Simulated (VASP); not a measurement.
# Zone-centre vibrations of InAs

InAs (space group F4̄3m, No. 216), with a = 6.192 Å. The modes were computed with PBE in VASP, at the computed lattice constants. Each line is drawn with a width of 10 cm⁻¹, chosen for the plot; the lines are those of transverse modes, and the longitudinal ones of polar modes lie higher.

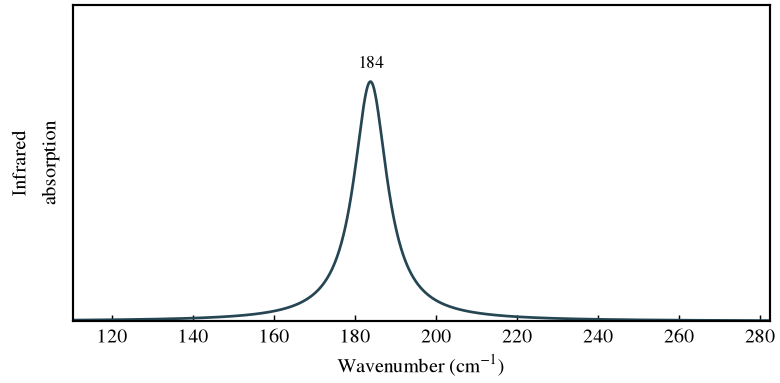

With two atoms in the primitive cell there are 3 optical modes. The two transverse ones lie at 183.9 cm⁻¹; the longitudinal one is lifted by its electric field.

Cost of the run (VASP, DFPT phonons and dielectric response, PBE, InAs, 2 atoms, k-mesh 6×6×6, cutoff 450 eV): 3.2 min of wall time on 2 MPI ranks of Intel Xeon Platinum 8259CL at 2.50GHz (Skylake/Cascade Lake), shared host.
